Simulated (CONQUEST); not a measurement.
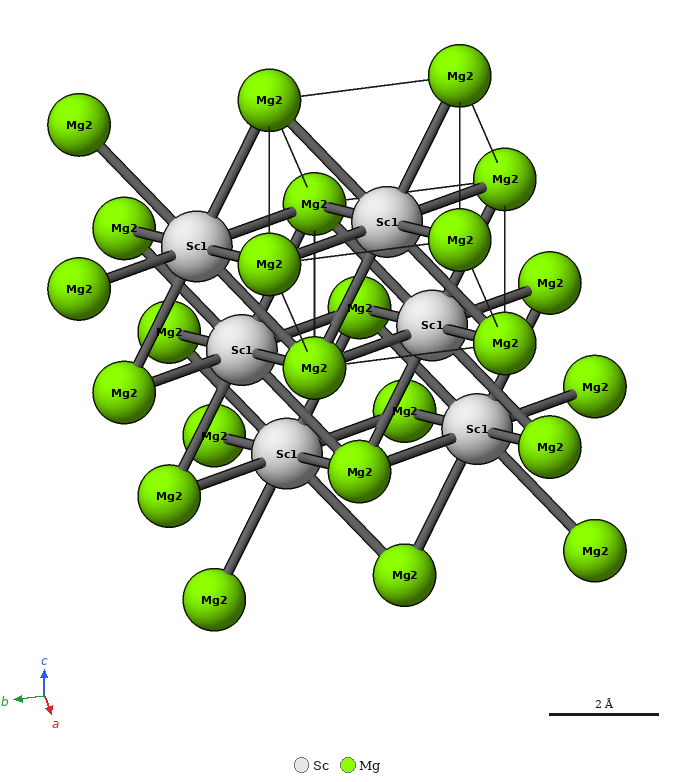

Fig. 1: The input geometry (ball-and-stick view of the cell of the calculation, repeated 3 × 2 × 1, seen at an oblique angle; atoms are numbered from 1 in the order of the input).

## Band-structure run, with input and output: MgSc

System: MgSc (2 atoms in the cell).
Method: Kohn-Sham DFT of a periodic cell, PBEsol, PseudoDojo NC PBEsol, no spin polarisation (CONQUEST 1.3).

The structure derives from a Materials Project entry.

## Input
```
IO.Title MgSc
IO.Coordinates coords.dat
IO.FractionalAtomicCoords F
IO.Iprint 2
IO.Iprint_init 1
General.NumberOfSpecies 2
General.PseudopotentialType hamann
AtomMove.TypeOfRun static
AtomMove.FullStress T
Grid.GridCutoff 120
DM.SolutionMethod diagon
Diag.MPMesh F
Diag.kT 0.00183747
minE.SCTolerance 1e-6
Diag.SmearingType 1
Diag.MPOrder 1
SC.MaxIters 100
minE.SelfConsistent F
General.LoadRho T
Diag.KspaceLines T
Diag.NumKptLines 6
Diag.NumKpts 8
IO.writeDOS T
%block ChemicalSpeciesLabel
1 44.960 Sc
2 24.310 Mg
%endblock
%block Diag.KpointLines
0.000000 0.000000 0.000000
0.000000 0.500000 0.000000
0.000000 0.500000 0.000000
0.500000 0.500000 0.000000
0.500000 0.500000 0.000000
0.000000 0.000000 0.000000
0.000000 0.000000 0.000000
0.500000 0.500000 0.500000
0.500000 0.500000 0.500000
0.000000 0.500000 0.000000
0.500000 0.500000 0.000000
0.500000 0.500000 0.500000
%endblock
```

Run on 1 thread of Intel Xeon (Granite Rapids), 16 GiB of memory available, shared host.

Launched with:
```bash
Conquest (self-consistent run, then this one in the same folder)
```

## Output
```
Simulation cell dimensions:     6.7963 a0 x     6.7963 a0 x     6.7963 a0

      Atomic coordinates (a0)
         Atom         X         Y         Z  Species
            1    3.3982    3.3982    3.3982        1
            2    0.0000    0.0000    0.0000        2
    Using
        This calculation includes non-local pseudopotentials,
         with a maximum core radius of      9.03060065

    Job title: MgSc
    Job to be run: static calculation

    Ground state search:
      Support functions represented with PAO basis
      1:1 PAO to SF mapping
      Non-spin-polarised electrons
      Solving for the K matrix using diagonalisation
      Using order  1 Methfessel-Paxton smearing

    Integration grid size:     36 x   36 x   36

    Integration grid spacing:  0.189 a0 x 0.189 a0 x 0.189 a0

    Number of species:  2
    --------------------------------------------------------
    |   #  mass (au)  Charge (e)  SF Rad (a0)  NSF  Label  |
    --------------------------------------------------------
    |   1     44.960      11.000        8.495   13  Sc     |
    |   2     24.310      10.000        9.251    8  Mg     |
    --------------------------------------------------------

    LibXC version:  6. 2. 2
    Using the GGA functional Perdew, Burke & Ernzerhof SOL
    Using the GGA functional Perdew, Burke & Ernzerhof SOL

           radial cut-off to be used is taken to be max PAO cut-off radius for this species:    8.119664

           greatest ang. mom. for making density from PAOs:  2

           radial cut-off to be used is taken to be max PAO cut-off radius for this species:    9.030601

           greatest ang. mom. for making density from PAOs:  1
    Minimum blocs/proc is      729. Maximum blocs/proc is      729
    set_atom_dens: In set_atomic_density, electrons :      21.000000000000
 matrix_size & matrix_size_padH =           21          21

    Screened ion int: energy:     -81.467002169459 Ha

          Harris-Foulkes Energy            :      -107.605130102539277 Ha
          GroundState Energy (kT --> 0)    :      -107.605152248691383 Ha
          Free Energy (E-TS)               :      -107.605163321767421 Ha
          DFT Total Energy                 :      -107.494886643384731 Ha
          Total number of electrons        :        21.000035199830382
      | Number of electrons      =        21.000035
      |* band energy as 2Tr[K.H] =       -29.328052124751654 Ha
      |  screened ion-ion energy =       -81.467002169458738 Ha
      |  Ha correction           =         0.654975332957244 Ha
      |  XC correction           =         2.534948858713866 Ha
      | GS Energy with kT -> 0   =      -107.605152248691383 Ha
      | Free Energy as E-TS      =      -107.605163321767421 Ha
      |* Harris-Foulkes energy   =      -107.605130102539277 Ha
      |* DFT total energy        =      -107.494886643384731 Ha
      |  estimated accuracy      =        -0.110243459154546 Ha
    get_E_and_F: Change in energy during last step of electronic optimisation:  0.00000E+00

    BIBLIOGRAPHY: Please consider citing the following references in the conquest.bib file

    CONQUEST:         Bowler2002pt, Miyazaki2004, Nakata2020
    Basis:            Bowler2019
    DM:               Bowler:2006xr
    Pseudopotentials: Hamann2013, Bowler2019
    XC references from LibXC:
```

## File coords.dat
```
    6.7963078642     0.0000000000     0.0000000000
    0.0000000000     6.7963078642     0.0000000000
    0.0000000000     0.0000000000     6.7963078642
2
  3.3981539321   3.3981539321   3.3981539321 1 T T T
  0.0000000000   0.0000000000   0.0000000000 2 T T T
```

## Results in brief

| quantity | value |
| --- | --- |
| outcome | converged |
| space group (tolerance 0.01 Å) | Pm-3m (221) |
| electrons treated | 21 |
| Fermi energy of the self-consistent step | −5.480 eV |
| gap on the band path | 0.00 eV |
| wall time | 3.1 s |
| peak memory | 0.22 GiB |

## Remarks

Points of doubt noted for this run: small atomic basis.
